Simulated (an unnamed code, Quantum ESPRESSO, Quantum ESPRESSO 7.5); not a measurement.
# Work function of Hf(0001), 6 layers

Wanted: work functions and the surface dipole of Hf(0001), 6 layers at several levels.

Method: plane-wave DFT, PBE, GBRV ultrasoft pseudopotentials (geometry and cross-check by the unnamed code with PAW datasets; geometry under PBE), in Quantum ESPRESSO 7.5.

**What experiment says.**

“Anisotropic work function of elemental crystals” (2019, arxiv:1902.07811) quotes from earlier work for Hf (polycrystalline sample, no single face): work function, loosely compared (polycrystalline sample, no single face) 3.9 eV.

Report form: the programs' logs are mostly left out.

### Step 1. The structure

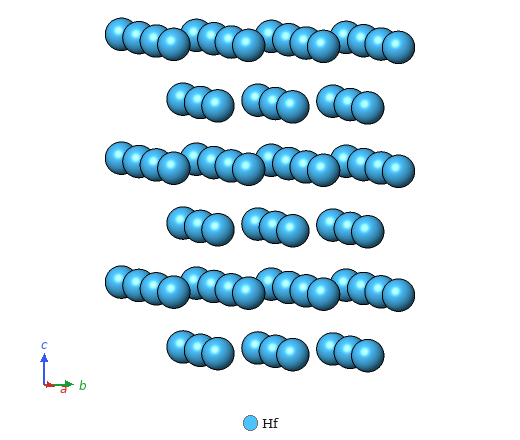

The cell as given, from the side, with the c axis up (hafnium blue). 3×3×1 cells are drawn. Some periodic images of atoms are drawn too.

The cell holds 6 atoms: 6 Hf. Cell: a = 3.200 Å, b = 3.200 Å, c = 28.656 Å, α = 90.0°, β = 90.0°, γ = 60.0°. It derives from Hf. Vacuum lies along c.

### Step 2. Relaxation with the unnamed code

The geometry comes first, from a plane-wave PAW code, so that the later runs on this slab share one structure.

Input file input.yaml:

```yaml
crystal:
  lattice:
    - [3.2, 0.0, 0.0]
    - [1.6, 2.7712812921, 0.0]
    - [0.0, 0.0, 28.656]
  atoms:
    - { symbol: Hf, position: [0.6666666667, 0.6666666667, 0.279173646] }
    - { symbol: Hf, position: [0.0, 0.0, 0.3675041876] }
    - { symbol: Hf, position: [0.6666666667, 0.6666666667, 0.4558347292] }
    - { symbol: Hf, position: [0.0, 0.0, 0.5441652708] }
    - { symbol: Hf, position: [0.6666666667, 0.6666666667, 0.6324958124] }
    - { symbol: Hf, position: [0.0, 0.0, 0.720826354] }
kpoints:
  mp_grid: { grid: [12, 12, 1] }
hamiltonian:
  xc: pbe
scf:
  occupations: { method: fermi_dirac, width: 0.1 }
  convergence: { dr2_threshold: 1.0e-08 }
efield:
  axis: 3
  dipole_correction: true
  ramp_position: 0.97
  ramp_width: 0.04
relax:
  f_tol: 0.01
  constraints: [{ sites: [2, 3] }]
output:
  write_potential: true
  write_density: true
  volumetric_format: npy
```

Started as:

```console
$ dft run input.yaml --threads 4 --pin off --max-ram 8192MiB --backend cpu --events-out ev --progress --plain --runs-dir out
```

Elapsed: 69 s, on 4 threads of Arm Neoverse V1, shared host; peak memory 0.95 GiB; 4.5 min of CPU time.

The steps of the relaxation:

```csv
step,energy less that of the first step (eV),largest force component (eV/Å)
1,0.0000,0.6888
2,0.0131,0.9355
3,-0.1006,0.1190
4,-0.1029,0.0046
```

Relaxation step 2 was tried and not accepted.

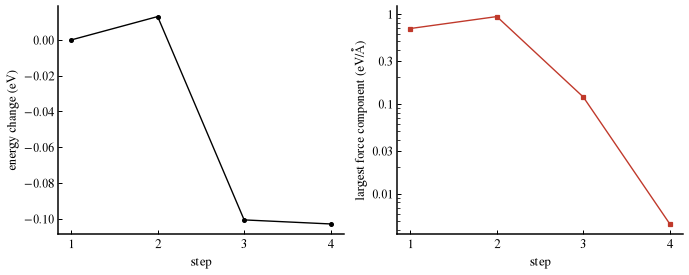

Energy and largest force along the relaxation.

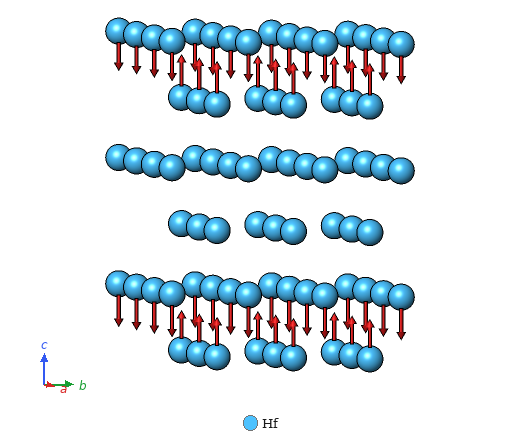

Displacements in the relaxation, exaggerated; the longest in the cell stands for 0.08 Å. 3×3×1 cells are drawn. Some periodic images of atoms are drawn too.

The atoms that moved most (Å):

```
atom     dx     dy      dz  length
 Hf2  0.000  0.000  -0.079   0.079
 Hf5  0.000  0.000   0.079   0.079
 Hf6  0.000  0.000  -0.071   0.071
 Hf1  0.000  0.000   0.071   0.071
```

The relaxed structure:

```xyz
6
Lattice="3.2000 0.0000 0.0000 1.6000 2.7713 0.0000 0.0000 0.0000 28.6560" Properties=species:S:1:pos:R:3
Hf    3.2000    1.8475    8.0708
Hf    0.0000    0.0000   10.4524
Hf    3.2000    1.8475   13.0624
Hf    0.0000    0.0000   15.5936
Hf    3.2000    1.8475   18.2036
Hf    0.0000    0.0000   20.5852
```

The relaxation lowers the energy by 17 meV an atom. Held were the atoms numbered 3 and 4; the forces quoted are those on the free ones.

This step gave:

```
free energy                     : -94326.3612 eV
energy at zero smearing         : -94326.2439 eV
smearing term TS                : 0.2348 eV
Fermi energy                    : 8.560 eV
symmetry operations             : 6
work function of the upper face : 4.333 eV
work function of the lower face : 4.333 eV
dipole along the normal         : 8.85e-7 e·Å
```

### Step 3. Ground state

The work function is the vacuum level less the Fermi level, so the run needs a vacuum wide enough for a flat potential.

Level of this step: plane-wave DFT, PBE, GBRV ultrasoft pseudopotentials (Quantum ESPRESSO 7.5).

Input file scf.in:

```
&control
  prefix = 'scf'
  outdir = './out'
  pseudo_dir = './pseudo'
  calculation = 'scf'
  tprnfor = .true.
/
&system
  ibrav = 0
  nat = 6
  ntyp = 1
  ecutwfc = 40
  ecutrho = 200
  occupations = 'smearing'
  smearing = 'mv'
  degauss = 0.02
/
&electrons
  conv_thr = 1e-07
  mixing_beta = 0.4
  electron_maxstep = 120
  mixing_mode = 'local-TF'
/
ATOMIC_SPECIES
  Hf  178.4900  hf_pbe_v1.uspp.F.UPF
CELL_PARAMETERS angstrom
  3.19999999999411 0.00000000000000 0.00000000000000
  1.59999999999705 2.77128129210510 0.00000000000000
  0.00000000000000 0.00000000000000 28.65600000000000
ATOMIC_POSITIONS crystal
  Hf  0.666666666667 0.666666666667 0.281643087526
  Hf  0.000000000000 -0.000000000000 0.364754125140
  Hf  0.666666666667 0.666666666667 0.455834729200
  Hf  0.000000000000 0.000000000000 0.544165270800
  Hf  0.666666666667 0.666666666667 0.635245868097
  Hf  -0.000000000000 0.000000000000 0.718356906399
K_POINTS automatic
  12 12 1 0 0 0
```

Started as:

```console
$ OMP_NUM_THREADS=1 mpirun -n 4 pw.x -nk 4 -in scf.in > scf.out
```

Numbers from this step:

| Item | Value |
| --- | --- |
| free energy | -12974.9929 eV |
| Fermi energy | 5.820 eV |

The run needed 20 iterations to bring the estimated error under 1e-07 Ry; the largest force on any atom, held or free, is 0.13 eV/Å.

### Step 4. Potential by pp.x

The vacuum level is read from the electrostatic potential (plot_num = 11), averaged over planes.

Input file pot.in:

```
&inputpp
  prefix = 'scf'
  outdir = './out'
  filplot = 'pot.dat'
  plot_num = 11
/
```

Started as:

```console
$ OMP_NUM_THREADS=1 mpirun -n 4 pp.x -in pot.in > pot.out
```

Read from the output:

```
work function of the upper face                                       : 4.417 eV
slope of the potential above                                          : 0.002389 eV/Å
upper vacuum line continued to the top atoms, over the Fermi level    : 4.404 eV
work function of the lower face                                       : 4.417 eV
slope of the potential below                                          : -0.001711 eV/Å
lower vacuum line continued to the bottom atoms, over the Fermi level : 4.407 eV
```

The potential energy, planar mean oscillates, so the rows of the table below give means over windows of 2.48 Å about each position, cut where the curve ends. Its maxima inside the range that stand out by 2 % of the span (Å: eV): 9.3: -1.47, 11.8: -0.268, 13.1: -7.10, 14.3: -0.776, 15.6: -7.10, 16.9: -0.268, 19.3: -1.47. Its minima: 7.8: -7.79, 10.7: -7.46, 12.7: -7.44, 13.3: -7.39, 15.3: -7.39, 15.9: -7.44, 17.9: -7.46, 20.9: -7.79.

Electrostatic potential energy of an electron; zero at the Fermi level. Table of potential energy, planar mean by z; means over each step:

```csv
z (Å),"potential energy, planar mean (eV)"
1.24,4.42
3.72,4.40
6.20,1.86
8.68,-5.35
11.16,-4.58
13.64,-4.88
16.12,-4.69
18.60,-5.15
21.08,-4.24
23.56,4.13
26.04,4.42
28.52,4.42
```

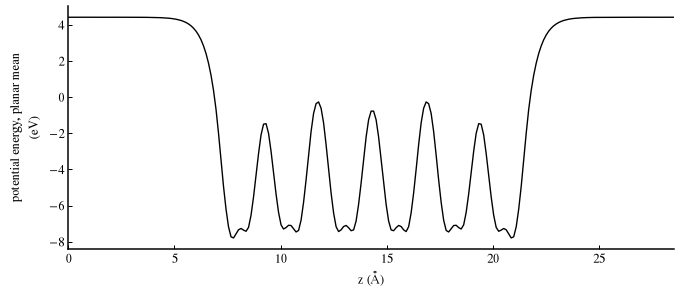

Potential energy, planar mean, plotted against z.

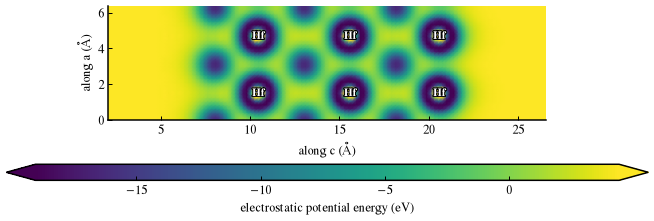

Electrostatic potential energy in the ca plane at fractional y = 0.000, with atoms of Hf within 0.2 Å of it. With pseudopotentials it is smooth inside the atoms' cores, unlike the true potential. The map starts off the cell's origin, so that atoms lie inside it. The far vacuum is left out of the map.

A straight line through the vacuum has a slope of 2 meV/Å; the tail of the density may enter that fit.

### Step 5. Planar and running averages

A running mean over one period damps the atomic wiggles and leaves the mean of this pseudopotential's potential.

Input file avg.in:

```
1
pot.dat
1.0
453
3
4.7832747667
```

Started as:

```console
$ OMP_NUM_THREADS=1 average.x < avg.in > avg.out
```

Read from the output:

| Property | Result |
| --- | --- |
| average.x's running mean inside the slab, on the run's own zero | 1.048 eV |
| mean potential by an exact Fourier window inside the slab, on the run's own zero | 1.048 eV |

The potential energy (planar mean) oscillates, so the rows of the table below give means over windows of 2.53 Å about each position, cut where the curve ends. Its maxima inside the range that stand out by 2 % of the span (Å: eV): 9.2: -1.43, 11.8: -0.251, 13.1: -7.10, 14.4: -0.736, 15.6: -7.10, 16.9: -0.251, 19.4: -1.43. Its minima: 7.7: -7.81, 10.8: -7.47, 12.8: -7.43, 13.3: -7.41, 15.3: -7.41, 15.9: -7.43, 17.9: -7.47, 20.9: -7.81.

Electrostatic potential energy of an electron; zero at the Fermi level; window 2.5312 Å. Potential energy against z; means over each step:

```
z (Å)  planar mean (eV)  running mean (eV)
 1.26              4.42               4.42
 3.79              4.40               4.37
 6.33              1.24              0.761
 8.86             -5.39              -5.17
11.39             -4.58              -4.69
13.92             -4.88              -4.87
16.45             -4.59              -4.68
18.98             -5.31              -5.16
21.51             -2.55              -2.04
24.04              4.31               4.13
26.57              4.42               4.42
```

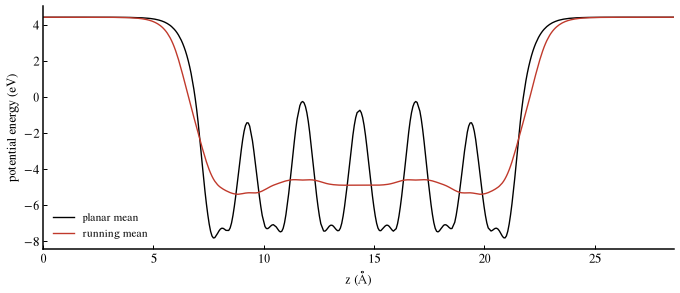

Potential energy, plotted against z.

Where the running mean is not flat inside, average.x's window, rounded to the grid, doesn't match the spacings there.

### Step 6. Density by pp.x

plot_num = 0 writes the valence density.

Input file rho.in:

```
&inputpp
  prefix = 'scf'
  outdir = './out'
  filplot = 'rho.dat'
  plot_num = 0
/
```

Started as:

```console
$ OMP_NUM_THREADS=1 mpirun -n 4 pp.x -in rho.in > rho.out
```

Numbers from this step:

```
electrons by integration : 72.00 e
```

The valence density, planar mean oscillates, so the rows of the table below give means over windows of 2.5 Å about each position, cut where the curve ends. Its maxima inside the range that stand out by 2 % of the span (Å: e/Å³): 7.9: 0.920, 8.3: 0.932, 10.3: 0.931, 10.7: 0.920, 12.9: 0.930, 13.3: 0.931, 15.3: 0.931, 15.8: 0.930, 17.9: 0.920, 18.4: 0.931, 20.4: 0.932, 20.8: 0.920. Its minima: 8.0: 0.886, 9.3: 0.219, 10.5: 0.882, 11.8: 0.173, 13.1: 0.884, 14.4: 0.186, 15.6: 0.884, 16.9: 0.173, 18.2: 0.882, 19.3: 0.219, 20.6: 0.886.

Mean over planes. The valence density, planar mean by z; means over each step:

```
z (Å)  valence density, planar mean (e/Å³)
  2.5                               3.2e-5
  5.0                              0.00559
  7.5                                0.478
 10.0                                0.556
 12.5                                0.527
 15.0                                0.535
 17.5                                0.520
 20.0                                0.565
 22.5                               0.0609
 25.0                               3.6e-4
 27.5                               2.3e-6
```

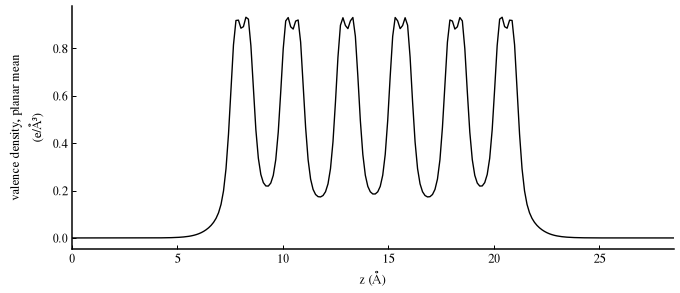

Valence density, planar mean against z.

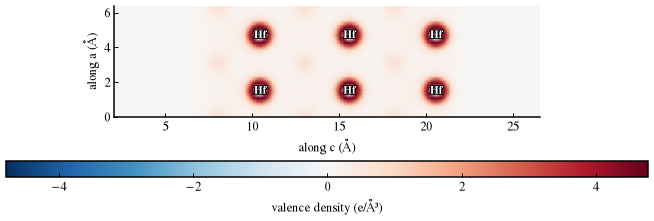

Valence density in the ca plane at fractional y = 0.000, with atoms of Hf within 0.2 Å of it. It is the smooth field of the valence electrons, not physical close to the nuclei. The map starts off the cell's origin, so that atoms lie inside it. The far vacuum is left out of the map.

The density integrates to 72.000 electrons, as the 72 of the input ask.

### Step 7. Projections on atomic orbitals

Projections on atomic orbitals tell which layers and orbitals hold the states near the zero of energy.

Input file pdos.in:

```
&projwfc
  prefix = 'scf'
  outdir = './out'
  filpdos = 'pdos'
  Emin = -2.18
  Emax = 9.82
  DeltaE = 0.1
  ngauss = 0
  degauss = 0.01
/
```

Started as:

```console
$ OMP_NUM_THREADS=1 mpirun -n 4 projwfc.x -in pdos.in > pdos.out
```

Read from the output:

```
spilling of the projection : 0.0018
```

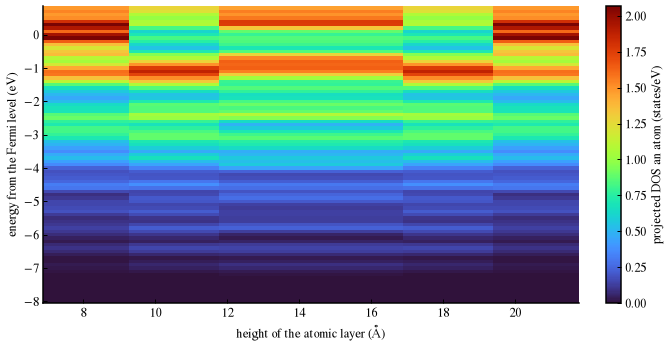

Projected DOS an atom over height of the atomic layer and energy from the Fermi level. Columns are the atomic layers from the bottom up.

The atomic orbitals miss 0.2 % of the occupied states; for empty states the projections can miss much more.

### Step 8. Ground state: open boundaries by the effective screening medium

The effective screening medium with bc1 puts vacuum on both sides and removes the images along the normal. The slab must sit about z = 0, symmetry is kept, and the .esm1 file holds the planar potential.

Input file esm.in:

```
&control
  prefix = 'esm'
  outdir = './out'
  pseudo_dir = './pseudo'
  calculation = 'scf'
  tprnfor = .true.
/
&system
  ibrav = 0
  nat = 6
  ntyp = 1
  ecutwfc = 40
  ecutrho = 200
  occupations = 'smearing'
  smearing = 'mv'
  degauss = 0.02
  assume_isolated = 'esm'
  esm_bc = 'bc1'
/
&electrons
  conv_thr = 1e-07
  mixing_beta = 0.4
  electron_maxstep = 120
  mixing_mode = 'local-TF'
/
ATOMIC_SPECIES
  Hf  178.4900  hf_pbe_v1.uspp.F.UPF
CELL_PARAMETERS angstrom
  3.19999999999411 0.00000000000000 0.00000000000000
  1.59999999999705 2.77128129210510 0.00000000000000
  0.00000000000000 0.00000000000000 28.65600000000000
ATOMIC_POSITIONS crystal
  Hf  0.666666666667 0.666666666667 -0.218356909436
  Hf  0.000000000000 -0.000000000000 -0.135245871823
  Hf  0.666666666667 0.666666666667 -0.044165267762
  Hf  0.000000000000 0.000000000000 0.044165273838
  Hf  0.666666666667 0.666666666667 0.135245871134
  Hf  -0.000000000000 0.000000000000 0.218356909436
K_POINTS automatic
  12 12 1 0 0 0
```

Started as:

```console
$ OMP_NUM_THREADS=1 mpirun -n 4 pw.x -nk 4 -in esm.in > esm.out
```

This step gave:

| Item | Value |
| --- | --- |
| free energy | -12974.9928 eV |
| Fermi energy | -4.419 eV |
| vacuum line at the lower end of the cell, over the Fermi level | 4.419 eV |
| vacuum line at the upper end of the cell, over the Fermi level | 4.419 eV |

The potential energy, planar mean oscillates, so the rows of the table below give means over windows of 2.54 Å about each position, cut where the curve ends. Its maxima inside the range that stand out by 2 % of the span (Å: eV): -5.1: -1.41, -2.6: -0.254, -1.3: -7.10, 0.0: -0.715, 1.3: -7.10, 2.6: -0.254, 5.1: -1.41. Its minima: -6.6: -7.81, -3.5: -7.46, -1.5: -7.41, -0.9: -7.41, 0.9: -7.41, 1.5: -7.41, 3.5: -7.46, 6.6: -7.81.

Electrostatic potential energy of an electron; zero at the Fermi level. Potential energy, planar mean against z; means over each step:

| z (Å) | potential energy, planar mean (eV) |
| --- | --- |
| -13.00 | 4.42 |
| -10.46 | 4.39 |
| -7.92 | 0.838 |
| -5.38 | -5.38 |
| -2.84 | -4.59 |
| -0.30 | -4.89 |
| 2.24 | -4.59 |
| 4.78 | -5.32 |
| 7.32 | -1.91 |
| 9.86 | 4.34 |
| 12.40 | 4.42 |

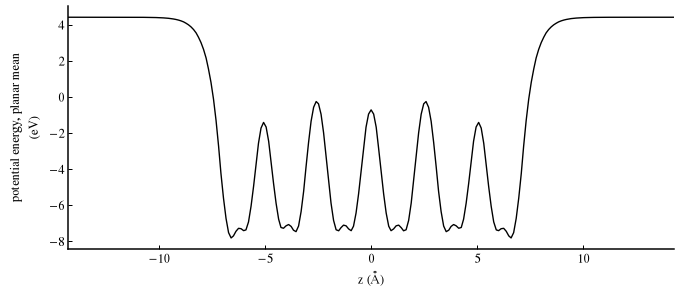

Potential energy, planar mean, plotted against z.

The vacuum levels are read from the outermost 0.7 Å of the cell on either side.

The run needed 46 iterations to bring the estimated error under 1e-07 Ry; the largest force on any atom, held or free, is 0.14 eV/Å.

The upper level is 4.419 eV against 4.417 eV from the periodic run.

### Step 9. SCF with pw.x: LDA, GBRV ultrasoft

The geometry stays; functional or pseudopotentials change.

Level of this step: plane-wave DFT, LDA, GBRV ultrasoft pseudopotentials (Quantum ESPRESSO 7.5).

Input file gbrv-lda.in:

```
&control
  prefix = 'gbrv-lda'
  outdir = './out'
  pseudo_dir = './pseudo'
  calculation = 'scf'
  tprnfor = .true.
/
&system
  ibrav = 0
  nat = 6
  ntyp = 1
  ecutwfc = 40
  ecutrho = 200
  occupations = 'smearing'
  smearing = 'mv'
  degauss = 0.02
/
&electrons
  conv_thr = 1e-07
  mixing_beta = 0.4
  electron_maxstep = 120
  mixing_mode = 'local-TF'
/
ATOMIC_SPECIES
  Hf  178.4900  hf_lda_v1.uspp.F.UPF
CELL_PARAMETERS angstrom
  3.19999999999411 0.00000000000000 0.00000000000000
  1.59999999999705 2.77128129210510 0.00000000000000
  0.00000000000000 0.00000000000000 28.65600000000000
ATOMIC_POSITIONS crystal
  Hf  0.666666666667 0.666666666667 0.281643087526
  Hf  0.000000000000 -0.000000000000 0.364754125140
  Hf  0.666666666667 0.666666666667 0.455834729200
  Hf  0.000000000000 0.000000000000 0.544165270800
  Hf  0.666666666667 0.666666666667 0.635245868097
  Hf  -0.000000000000 0.000000000000 0.718356906399
K_POINTS automatic
  12 12 1 0 0 0
```

Started as:

```console
$ OMP_NUM_THREADS=1 mpirun -n 4 pw.x -nk 4 -in gbrv-lda.in > gbrv-lda.out
```

Read from the output:

- free energy: -12943.0166 eV
- Fermi energy: 5.581 eV

### Step 10. Electrostatic potential

Input file gbrv-lda.pot.in:

```
&inputpp
  prefix = 'gbrv-lda'
  outdir = './out'
  filplot = 'gbrv-lda.pot.dat'
  plot_num = 11
/
```

Started as:

```console
$ OMP_NUM_THREADS=1 mpirun -n 4 pp.x -in gbrv-lda.pot.in > gbrv-lda.pot.out
```

Numbers from this step:

```
work function of the upper face                                       : 4.523 eV
slope of the potential above                                          : 0.001570 eV/Å
upper vacuum line continued to the top atoms, over the Fermi level    : 4.515 eV
work function of the lower face                                       : 4.523 eV
slope of the potential below                                          : -0.001104 eV/Å
lower vacuum line continued to the bottom atoms, over the Fermi level : 4.517 eV
```

The upper face goes from 4.417 eV (PBE, GBRV) to 4.523 eV, a change of +0.107 eV.

### Step 11. Ground state: PBE, SPMS norm-conserving

Level of this step: plane-wave DFT, PBE, SPMS norm-conserving pseudopotentials (Quantum ESPRESSO 7.5).

spms-pbe.in is the input of step 9 with these lines changed:

```diff
@@ -1,3 +1,3 @@
 &control
-  prefix = 'gbrv-lda'
+  prefix = 'spms-pbe'
   outdir = './out'
@@ -11,4 +11,4 @@
   ntyp = 1
-  ecutwfc = 40
-  ecutrho = 200
+  ecutwfc = 60
+  ecutrho = 240
   occupations = 'smearing'
@@ -24,3 +24,3 @@
 ATOMIC_SPECIES
-  Hf  178.4900  hf_lda_v1.uspp.F.UPF
+  Hf  178.4900  72_Hf_12_2.3_3.0_pbe_n_v1.0.upf
 CELL_PARAMETERS angstrom
```

Started as:

```console
$ OMP_NUM_THREADS=1 mpirun -n 4 pw.x -nk 4 -in spms-pbe.in > spms-pbe.out
```

Numbers from this step:

* free energy: -9219.7029 eV
* Fermi energy: 5.681 eV

### Step 12. Potential by pp.x

Input file spms-pbe.pot.in:

```
&inputpp
  prefix = 'spms-pbe'
  outdir = './out'
  filplot = 'spms-pbe.pot.dat'
  plot_num = 11
/
```

Started as:

```console
$ OMP_NUM_THREADS=1 mpirun -n 4 pp.x -in spms-pbe.pot.in > spms-pbe.pot.out
```

This step gave:

* work function of the upper face: 4.329 eV
* slope of the potential above: 0.001277 eV/Å
* upper vacuum line continued to the top atoms, over the Fermi level: 4.322 eV
* work function of the lower face: 4.329 eV
* slope of the potential below: -8.80e-4 eV/Å
* lower vacuum line continued to the bottom atoms, over the Fermi level: 4.324 eV

The upper face goes from 4.417 eV (PBE, GBRV) to 4.329 eV, a change of -0.088 eV from the pseudopotentials and their cutoffs.

### Step 13. Self-consistent run: PBE, SG15 norm-conserving

Level of this step: plane-wave DFT, PBE, SG15 norm-conserving pseudopotentials (Quantum ESPRESSO 7.5).

sg15-pbe.in is the input of step 11 with these lines changed:

```diff
@@ -1,3 +1,3 @@
 &control
-  prefix = 'spms-pbe'
+  prefix = 'sg15-pbe'
   outdir = './out'
@@ -24,3 +24,3 @@
 ATOMIC_SPECIES
-  Hf  178.4900  72_Hf_12_2.3_3.0_pbe_n_v1.0.upf
+  Hf  178.4900  Hf_ONCV_PBE-1.2.upf
 CELL_PARAMETERS angstrom
```

Started as:

```console
$ OMP_NUM_THREADS=1 mpirun -n 4 pw.x -nk 4 -in sg15-pbe.in > sg15-pbe.out
```

Numbers from this step:

```
free energy  : -36524.4087 eV
Fermi energy : 10.76 eV
```

### Step 14. Potential by pp.x

Input file sg15-pbe.pot.in:

```
&inputpp
  prefix = 'sg15-pbe'
  outdir = './out'
  filplot = 'sg15-pbe.pot.dat'
  plot_num = 11
/
```

Started as:

```console
$ OMP_NUM_THREADS=1 mpirun -n 4 pp.x -in sg15-pbe.pot.in > sg15-pbe.pot.out
```

This step gave:

- work function of the upper face: 4.342 eV
- slope of the potential above: 0.001212 eV/Å
- upper vacuum line continued to the top atoms, over the Fermi level: 4.335 eV
- work function of the lower face: 4.342 eV
- slope of the potential below: -8.69e-4 eV/Å
- lower vacuum line continued to the bottom atoms, over the Fermi level: 4.337 eV

The upper face goes from 4.417 eV (PBE, GBRV) to 4.342 eV, a change of -0.075 eV from the pseudopotentials and their cutoffs.

(Part 1 of 2 ends here.)

[Logs are printed without paths, hosts, clocks, repeated set-up lines and the standing remarks that a program may print on its own settings, such as how far it seeks lower states.]

[Hosts, paths, dates, database ids (printed as entryN), source tags and the programs' standing remarks are cut or masked in the printed files.]

[Maps of the electrostatic potential energy from the unnamed code leave out the sawtooth potential of an applied field or a dipole correction, so their vacuum need not be flat; planar profiles and work functions include it.]
